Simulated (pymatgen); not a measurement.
# AlGaP₂: X-ray and neutron lines compared

AlGaP₂ (space group P4̄m2, No. 115), a = 3.865 Å and c = 5.456 Å (computed by DFT). Both patterns were computed from this one structure by kinematic theory, for Cu Kα radiation (1.5418 Å) and neutrons of 2.52 Å (nuclear scattering alone). The axis d doesn’t depend on the wavelength, so lines of the same planes stand at the same place.

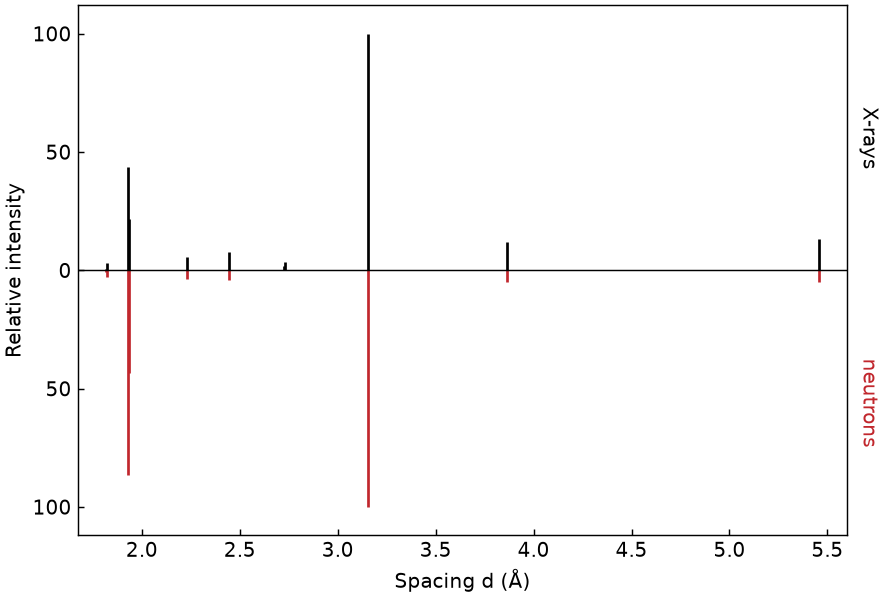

(101), at d = 3.154 Å, is the strongest line with both in the range shown. (112) goes from 44 % with X-rays to 87 % with neutrons. X-rays scatter from electrons, so Ga with 31 of them outweighs Al with 13, and the atoms' scattering falls off towards small d. Neutrons scatter from nuclei, without such a fall-off, and with scattering lengths that have nothing to do with the number of electrons: 7.3 fm for Ga, 5.1 fm for P and 3.4 fm for Al. The X-ray pattern was computed with the atoms at rest, the neutron pattern with B factors of 0.5 to 0.6 Å². Both patterns are scaled to their strongest line in the range shown; lines under about 0.5 % are missing. The run says nothing on whether this crystal structure is the stable one.

Measured cost of the runs behind these results (pymatgen, AlGaP2), all on 1 thread of Arm Neoverse V2, shared host:

| run | wall time |
| --- | --- |
| X-ray powder pattern | 1.2 s |
| neutron powder pattern | 1.2 s |
